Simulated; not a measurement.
**ClFHIOZr: one molecule under many settings**

How do the results and run time of ClFHIOZr respond when the settings are drawn wide?

The runs use an electronic-structure code, Gaussian basis; the settings change from run to run.

### Step 1. The geometry

The geometry comes from an earlier relaxation with PBE0-D4 in a triple-zeta def2 set; it is a stationary point. Zr, I take a core potential in def2 sets; no spin-orbit term is included.

SMILES `[OH][Zr]([F])([Cl])[I]`, 6 atoms, charge 0, spin multiplicity 1.

Atoms are counted from 1 here; the program's logs count them from 0.

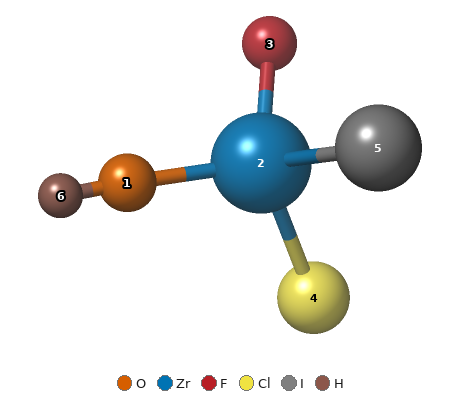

The structure; oxygen orange, zirconium blue, fluorine red, chlorine yellow, iodine grey, hydrogen brown; atoms are numbered from 1 in the order of the file.

Coordinates:

```
O    -1.0571    0.9819   -0.2873
Zr    0.2165   -0.3746   -0.0107
F     0.1313   -1.5940   -1.4500
Cl   -0.2591   -1.4980    1.9861
I     2.6984    0.7302    0.1034
H    -1.6879    1.6905   -0.3876
```

### Step 2. PBEsol/STO-3G

This run has atoms shaken by 0.08 Å.

in.yaml reads:

```yaml
crystal:
  periodic: [false, false, false]
  atoms:
    - {symbol: O, position_ang: [-0.907364, 0.983268, -0.246981]}
    - {symbol: Zr, position_ang: [0.145762, -0.524624, 0.013024]}
    - {symbol: F, position_ang: [0.192761, -1.620227, -1.468036]}
    - {symbol: Cl, position_ang: [-0.187580, -1.475991, 1.924951]}
    - {symbol: I, position_ang: [2.738516, 0.718911, 0.086206]}
    - {symbol: H, position_ang: [-1.664468, 1.474221, -0.321303]}
basis:
  gaussian: {orbitals: STO-3G}
hamiltonian: {xc: {name: PBEsol}}
```

Launch:

```console
$ dft run in.yaml --threads 4 --pin off --events-out ev --progress --plain --max-ram 10444MiB
```

The program printed:

```text
Functional definition: PBEsol
  name "PBEsol"
  cite "Perdew et al., Phys. Rev. Lett. 100, 136406 (2008) doi:10.1103/PhysRevLett.100.136406"
  cite "Perdew, Burke & Ernzerhof, Phys. Rev. Lett. 77, 3865 (1996) doi:10.1103/PhysRevLett.77.3865"
  parent pbesol
  exchange = pbesol_x
  correlation = pbesol_c
873 factors; integrals over basis functions are off by at most 6.7e-5 eV
mean field evaluation 1: about -298750.6893 eV, gradient 1.8e1 eV
mean field evaluation 2: about -298746.8915 eV, gradient 3.5e1 eV
mean field evaluation 4: about -298751.8844 eV, gradient 4.7e0 eV
mean field evaluation 8: about -298751.9322 eV, gradient 5.5e-2 eV
mean field -298751.93220743 eV, -10978.9310072901 hartree, gradient 4.8e-5 eV, S^2 0.000000; 0 other end points of the search recorded, 0 dependent functions left out
reference -298751.93223093 eV, -10978.9310081539 hartree; 64, 64 occupied and 10, 10 virtual orbitals, 873 factors
Total energy: -298751.93223093 eV, -10978.9310081539 hartree
```

Run time: 1.2 s. Hardware: 4 threads of Intel Xeon Platinum 8259CL at 2.50GHz, shared host.

### Step 3. SPW92/x2c-TZVPPall

in.yaml reads:

```yaml
crystal:
  periodic: [false, false, false]
  atoms:
    - {symbol: O, position_ang: [-1.057081, 0.981915, -0.287306]}
    - {symbol: Zr, position_ang: [0.216492, -0.374553, -0.010665]}
    - {symbol: F, position_ang: [0.131322, -1.594016, -1.450034]}
    - {symbol: Cl, position_ang: [-0.259063, -1.498047, 1.986119]}
    - {symbol: I, position_ang: [2.698371, 0.730242, 0.103389]}
    - {symbol: H, position_ang: [-1.687941, 1.690458, -0.387602]}
basis:
  gaussian: {orbitals: x2c-TZVPPall}
hamiltonian: {xc: {name: SPW92}}
```

The command is unchanged.

The program printed:

```text
Functional definition: SPW92
  name "SPW92"
  cite "Dirac, Proc. Camb. Phil. Soc. 26, 376 (1930) doi:10.1017/S0305004100016108"
  cite "Slater, Phys. Rev. 81, 385 (1951) doi:10.1103/PhysRev.81.385"
  cite "Perdew & Wang, Phys. Rev. B 45, 13244 (1992) doi:10.1103/PhysRevB.45.13244"
  exchange = slater_x
  correlation = pw_c
1693 factors; their error is unknown
mean field evaluation 1: about -308524.5710 eV, gradient 7.9e1 eV
mean field evaluation 2: about -308412.6023 eV, gradient 2.3e2 eV
mean field evaluation 4: about -308530.4577 eV, gradient 4.2e1 eV
mean field evaluation 8: about -308534.6238 eV, gradient 8.2e-1 eV
mean field evaluation 16: about -308534.6128 eV, gradient 2.8e-3 eV
mean field -308534.61276340 eV, -11338.4378867831 hartree, gradient 3.0e-5 eV, S^2 0.000000; 0 other end points of the search recorded, 0 dependent functions left out
reference -308534.61283004 eV, -11338.4378892322 hartree; 64, 64 occupied and 193, 193 virtual orbitals, 1693 factors
Total energy: -308534.61283004 eV, -11338.4378892322 hartree
Relativity: scalar
```

It took 3.1 s on 4 threads of Intel Xeon Platinum 8259CL at 2.50GHz, shared host; peak memory 0.47 GiB.

### Step 4. r2SCANh/def2-mTZVP

Options: a grid of angular degree 47, D4 dispersion.

Changes to in.yaml since step 3:

```diff
@@ -10,3 +10,3 @@
 basis:
-  gaussian: {orbitals: x2c-TZVPPall}
-hamiltonian: {xc: {name: SPW92}}
+  gaussian: {orbitals: def2-mTZVP, final_grid: {core_spheres: 20, valence_spheres: 16, degree: 47}}
+hamiltonian: {xc: {name: r2SCANh}, dispersion: d4}
```

Same command.

The program printed:

```text
Functional definition: r2SCANh
  name "r2SCANh"
  cite "Bursch, Neugebauer, Ehlert & Grimme, J. Chem. Phys. 156, 134105 (2022) doi:10.1063/5.0086040"
  cite "Furness, Kaplan, Ning, Perdew & Sun, J. Phys. Chem. Lett. 11, 8208 (2020) doi:10.1021/acs.jpclett.0c02405"
  cite "Furness, Kaplan, Ning, Perdew & Sun, J. Phys. Chem. Lett. 11, 9248 (2020) doi:10.1021/acs.jpclett.0c03077"
  parent r2scan
  parameter a = 0.1
  parameter k0 = 0.174
  parameter k1 = 0.065
  parameter a1 = 4.9479
  exchange = (1 - a)*r2scan_x(k0 = k0, k1 = k1, a1 = a1) + a*exact_x
  correlation = r2scan_c
1202 factors; their error is unknown
mean field evaluation 1: about -26683.7741 eV, gradient 7.2e1 eV
mean field evaluation 2: about -26596.5254 eV, gradient 2.2e2 eV
mean field evaluation 4: about -26691.2870 eV, gradient 1.7e1 eV
mean field evaluation 8: about -26692.0852 eV, gradient 1.8e-1 eV
mean field evaluation 16: about -26692.2230 eV, gradient 1.9e-4 eV
mean field -26692.22296965 eV, -980.9211014960 hartree, gradient 8.0e-5 eV, S^2 0.000000; 0 other end points of the search recorded, 0 dependent functions left out
reference -26692.22298686 eV, -980.9211021285 hartree; 36, 36 occupied and 101, 101 virtual orbitals, 1202 factors
Total energy: -26692.27282445 eV, -980.9229336262 hartree
```

Wall time 4.1 s (4 threads of Intel Xeon Platinum 8259CL at 2.50GHz, shared host); peak memory 0.37 GiB.

### Step 5. B3LYP5/def2-TZVPD

Options: a point charge of 1.00 e beside it.

Changes to in.yaml since step 4:

```diff
@@ -10,3 +10,3 @@
 basis:
-  gaussian: {orbitals: def2-mTZVP, final_grid: {core_spheres: 20, valence_spheres: 16, degree: 47}}
-hamiltonian: {xc: {name: r2SCANh}, dispersion: d4}
+  gaussian: {orbitals: def2-TZVPD, point_charges: [{charge: 1.00, position_ang: [5.213, 0.867, -0.584]}]}
+hamiltonian: {xc: {name: B3LYP5}}
```

Launched as before.

The program printed:

```text
Functional definition: B3LYP5
  name "B3LYP5"
  cite "Stephens, Devlin, Chabalowski & Frisch, J. Phys. Chem. 98, 11623 (1994) doi:10.1021/j100096a001"
  cite "Becke, Phys. Rev. A 38, 3098 (1988) doi:10.1103/PhysRevA.38.3098"
  cite "Lee, Yang & Parr, Phys. Rev. B 37, 785 (1988) doi:10.1103/PhysRevB.37.785"
  cite "Vosko, Wilk & Nusair, Can. J. Phys. 58, 1200 (1980) doi:10.1139/p80-159"
  parameter a0 = 0.2
  parameter ax = 0.72
  parameter ac = 0.81
  exchange = (1 - a0 - ax)*slater_x + ax*b88_x + a0*exact_x
  correlation = (1 - ac)*vwn5_c + ac*lyp_c
1526 factors; their error is unknown
mean field evaluation 1: about -26682.8128 eV, gradient 7.8e1 eV
mean field evaluation 2: about -26566.2367 eV, gradient 2.6e2 eV
mean field evaluation 4: about -26692.3095 eV, gradient 1.2e1 eV
mean field evaluation 8: about -26692.6791 eV, gradient 1.7e-1 eV
mean field evaluation 16: about -26692.9158 eV, gradient 8.1e-4 eV
mean field -26692.91581322 eV, -980.9465630276 hartree, gradient 5.3e-5 eV, S^2 0.000000; 0 other end points of the search recorded, 0 dependent functions left out
reference -26692.91620098 eV, -980.9465772777 hartree; 36, 36 occupied and 198, 198 virtual orbitals, 1526 factors
Total energy: -26692.91620098 eV, -980.9465772777 hartree
```

Wall time 5.5 s (4 threads of Intel Xeon Platinum 8259CL at 2.50GHz, shared host); peak memory 0.55 GiB.

### Step 6. SVWN5/def2-mTZVP

Options: unrestricted orbitals, a point charge of 1.00 e beside it.

Changes to in.yaml since step 5:

```diff
@@ -10,3 +10,5 @@
 basis:
-  gaussian: {orbitals: def2-TZVPD, point_charges: [{charge: 1.00, position_ang: [5.213, 0.867, -0.584]}]}
-hamiltonian: {xc: {name: B3LYP5}}
+  gaussian: {orbitals: def2-mTZVP, point_charges: [{charge: 1.00, position_ang: [7.507, -0.201, 0.862]}]}
+magnetization: {spin_polarized: true, initial_magnetization: 0}
+hamiltonian: {xc: {name: SVWN5}}
+output: {forces: true}
```

The command is unchanged.

The program printed:

```text
Functional definition: SVWN5
  name "SVWN5"
  cite "Dirac, Proc. Camb. Phil. Soc. 26, 376 (1930) doi:10.1017/S0305004100016108"
  cite "Slater, Phys. Rev. 81, 385 (1951) doi:10.1103/PhysRev.81.385"
  cite "Vosko, Wilk & Nusair, Can. J. Phys. 58, 1200 (1980) doi:10.1139/p80-159"
  exchange = slater_x
  correlation = vwn5_c
1202 factors; their error is unknown
mean field evaluation 1: about -26596.8192 eV, gradient 5.5e1 eV
mean field evaluation 2: about -26435.6908 eV, gradient 1.9e2 eV
mean field evaluation 4: about -26604.1133 eV, gradient 2.0e1 eV
mean field evaluation 8: about -26606.4126 eV, gradient 4.7e-1 eV
mean field evaluation 16: about -26606.4001 eV, gradient 2.6e-4 eV
mean field -26606.40011456 eV, -977.7671697445 hartree, gradient 4.7e-5 eV, S^2 0.000000; 0 other end points of the search recorded, 0 dependent functions left out
the calculation of the forces begins
reference -26606.40017066 eV, -977.7671718061 hartree; 36, 36 occupied and 101, 101 virtual orbitals, 1202 factors
Total energy: -26606.40017066 eV, -977.7671718061 hartree
Atom 0 at    -1.057081     0.981915    -0.287306 Å, force     0.772596    -0.735047     0.103992 eV/Å
Atom 1 at     0.216492    -0.374553    -0.010665 Å, force    -0.324992    -0.143651     0.152377 eV/Å
Atom 2 at     0.131322    -1.594016    -1.450034 Å, force     0.038285    -0.024587    -0.020017 eV/Å
Atom 3 at    -0.259063    -1.498047     1.986119 Å, force     0.073191     0.086641    -0.145868 eV/Å
Atom 4 at     2.698371     0.730242     0.103389 Å, force     0.233029     0.079640     0.018796 eV/Å
Atom 5 at    -1.687941     1.690458    -0.387602 Å, force    -0.711537     0.736774    -0.099316 eV/Å
Dipole moment:    -0.792762     0.423836    -0.117604 e Å
```

Wall time 1.9 s (4 threads of Intel Xeon Platinum 8259CL at 2.50GHz, shared host).

Largest force 1.071 eV/Å, dipole 4.35 D, ⟨S²⟩ 0.000.

### Step 7. revPBE0/def2-mTZVPP

Set apart from the defaults: unrestricted orbitals, coordinates scaled by 1.05, a point charge of 2.00 e beside it, high accuracy.

in.yaml reads:

```yaml
crystal:
  periodic: [false, false, false]
  atoms:
    - {symbol: O, position_ang: [-1.109935, 1.031011, -0.301672]}
    - {symbol: Zr, position_ang: [0.227317, -0.393281, -0.011198]}
    - {symbol: F, position_ang: [0.137888, -1.673717, -1.522535]}
    - {symbol: Cl, position_ang: [-0.272016, -1.572949, 2.085425]}
    - {symbol: I, position_ang: [2.833290, 0.766754, 0.108558]}
    - {symbol: H, position_ang: [-1.772339, 1.774981, -0.406982]}
basis:
  gaussian: {orbitals: def2-mTZVPP, point_charges: [{charge: 2.00, position_ang: [5.442, 0.790, 0.495]}]}
magnetization: {spin_polarized: true, initial_magnetization: 0}
hamiltonian: {xc: {name: revPBE0}}
accuracy: high
output: {forces: true}
```

Same command.

The program printed:

```text
Functional definition: revPBE0
  name "revPBE0"
  cite "Zhang & Yang, Phys. Rev. Lett. 80, 890 (1998) doi:10.1103/PhysRevLett.80.890"
  cite "Adamo & Barone, J. Chem. Phys. 110, 6158 (1999) doi:10.1063/1.478522"
  cite "Perdew, Burke & Ernzerhof, Phys. Rev. Lett. 77, 3865 (1996) doi:10.1103/PhysRevLett.77.3865"
  parameter a = 0.25
  parameter kappa = 1.245
  parameter beta = 0.06672455060314922
  exchange = (1 - a)*pbe_x(kappa = kappa, mu = beta*pi^2/3) + a*exact_x
  correlation = pbe_c(beta = beta)
2819 factors; integrals over basis functions are off by at most 2.7e-8 eV
mean field evaluation 1: about -26682.7855 eV, gradient 5.2e1 eV
mean field evaluation 2: about -26454.8145 eV, gradient 2.4e2 eV
mean field evaluation 4: about -26692.9280 eV, gradient 1.3e1 eV
mean field evaluation 8: about -26693.6457 eV, gradient 8.4e-1 eV
mean field evaluation 16: about -26693.6496 eV, gradient 4.4e-4 eV
mean field -26693.64957892 eV, -980.9735284198 hartree, gradient 8.0e-8 eV, S^2 0.000000; 0 other end points of the search recorded, 0 dependent functions left out
the calculation of the forces begins
reference -26693.64958536 eV, -980.9735286563 hartree; 36, 36 occupied and 113, 113 virtual orbitals, 2819 factors
Total energy: -26693.64958536 eV, -980.9735286563 hartree
Atom 0 at    -1.109935     1.031011    -0.301672 Å, force     1.449537    -0.767617     0.291097 eV/Å
Atom 1 at     0.227317    -0.393281    -0.011198 Å, force    -4.188820    -1.616186    -0.608033 eV/Å
Atom 2 at     0.137888    -1.673717    -1.522535 Å, force     0.313757     1.889612     2.172637 eV/Å
Atom 3 at    -0.272016    -1.572949     2.085425 Å, force     0.585065     1.153600    -1.972796 eV/Å
Atom 4 at     2.833290     0.766754     0.108558 Å, force     6.401416     1.154437     0.657743 eV/Å
Atom 5 at    -1.772339     1.774981    -0.406982 Å, force     1.075220    -1.417927     0.204706 eV/Å
Dipole moment:    -3.190636    -0.085019    -0.194840 e Å
```

Wall time 18 s (4 threads of Intel Xeon Platinum 8259CL at 2.50GHz, shared host); peak memory 1.1 GiB.

Largest force 6.538 eV/Å, dipole 15.36 D, ⟨S²⟩ 0.000.

### Step 8. r2SCANh/def2-TZVPP

Options: D3(BJ) with three-body dispersion, high accuracy.

in.yaml reads:

```yaml
crystal:
  periodic: [false, false, false]
  atoms:
    - {symbol: O, position_ang: [-1.057081, 0.981915, -0.287306]}
    - {symbol: Zr, position_ang: [0.216492, -0.374553, -0.010665]}
    - {symbol: F, position_ang: [0.131322, -1.594016, -1.450034]}
    - {symbol: Cl, position_ang: [-0.259063, -1.498047, 1.986119]}
    - {symbol: I, position_ang: [2.698371, 0.730242, 0.103389]}
    - {symbol: H, position_ang: [-1.687941, 1.690458, -0.387602]}
basis:
  gaussian: {orbitals: def2-TZVPP}
hamiltonian: {xc: {name: r2SCANh}, dispersion: d3bjatm}
accuracy: high
```

Launched as before.

The program printed:

```text
Functional definition: r2SCANh
  name "r2SCANh"
  cite "Bursch, Neugebauer, Ehlert & Grimme, J. Chem. Phys. 156, 134105 (2022) doi:10.1063/5.0086040"
  cite "Furness, Kaplan, Ning, Perdew & Sun, J. Phys. Chem. Lett. 11, 8208 (2020) doi:10.1021/acs.jpclett.0c02405"
  cite "Furness, Kaplan, Ning, Perdew & Sun, J. Phys. Chem. Lett. 11, 9248 (2020) doi:10.1021/acs.jpclett.0c03077"
  parent r2scan
  parameter a = 0.1
  parameter k0 = 0.174
  parameter k1 = 0.065
  parameter a1 = 4.9479
  exchange = (1 - a)*r2scan_x(k0 = k0, k1 = k1, a1 = a1) + a*exact_x
  correlation = r2scan_c
3723 factors; integrals over basis functions are off by at most 2.9e-8 eV
mean field evaluation 1: about -26687.4024 eV, gradient 7.2e1 eV
mean field evaluation 2: about -26615.4197 eV, gradient 2.1e2 eV
mean field evaluation 4: about -26694.7615 eV, gradient 1.8e1 eV
mean field evaluation 8: about -26695.5602 eV, gradient 9.4e-1 eV
mean field evaluation 16: about -26695.5619 eV, gradient 1.2e-4 eV
mean field -26695.56187395 eV, -981.0438039659 hartree, gradient 8.0e-8 eV, S^2 0.000000; 0 other end points of the search recorded, 0 dependent functions left out
reference -26695.56187554 eV, -981.0438040243 hartree; 36, 36 occupied and 188, 188 virtual orbitals, 3723 factors
Total energy: -26695.61873893 eV, -981.0458937153 hartree
```

Run time: 21 s. Hardware: 4 threads of Intel Xeon Platinum 8259CL at 2.50GHz, shared host; peak memory 1.5 GiB.

### Step 9. All runs side by side

| level | charge | multiplicity | geometry | functions | energy (eV) | time |
| --- | --- | --- | --- | --- | --- | --- |
| PBEsol/STO-3G | 0 | 1 | shaken | 74 | -298751.932 | 1.2 s |
| SPW92/x2c-TZVPPall | 0 | 1 | relaxed | 257 | -308534.613 | 3.1 s |
| r2SCANh/def2-mTZVP | 0 | 1 | relaxed | 137 | -26692.273 | 4.1 s |
| B3LYP5/def2-TZVPD | 0 | 1 | relaxed, point charge | 234 | -26692.916 | 5.5 s |
| SVWN5/def2-mTZVP | 0 | 1 | relaxed, point charge | 137 | -26606.400 | 1.9 s |
| revPBE0/def2-mTZVPP | 0 | 1 | scaled, point charge | 149 | -26693.650 | 18 s |
| r2SCANh/def2-TZVPP | 0 | 1 | relaxed | 224 | -26695.619 | 21 s |

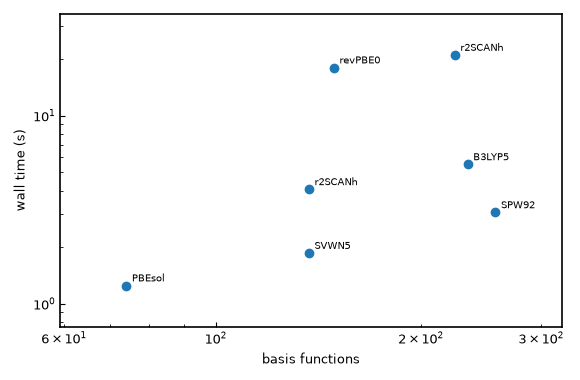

Wall time against the number of basis functions (shared host).

### Step 10. Results

| quantity | value |
| --- | --- |
| runs | 7 |
| quickest | PBEsol/STO-3G, 1.2 s |
| slowest | r2SCANh/def2-TZVPP, 21 s |
| spread of total energies, same state and geometry | 281842.3 eV |

Run time spans a factor of 17, from PBEsol/STO-3G to r2SCANh/def2-TZVPP. The jobs differ in tasks and options as well as level. The totals spread over 281842 eV; they can't be compared across methods or bases. Some of these runs are scalar-relativistic and others not, which shifts the totals of all-electron atoms past neon by several eV an atom and more; core potentials, where a basis has them, take the core out of the total altogether.
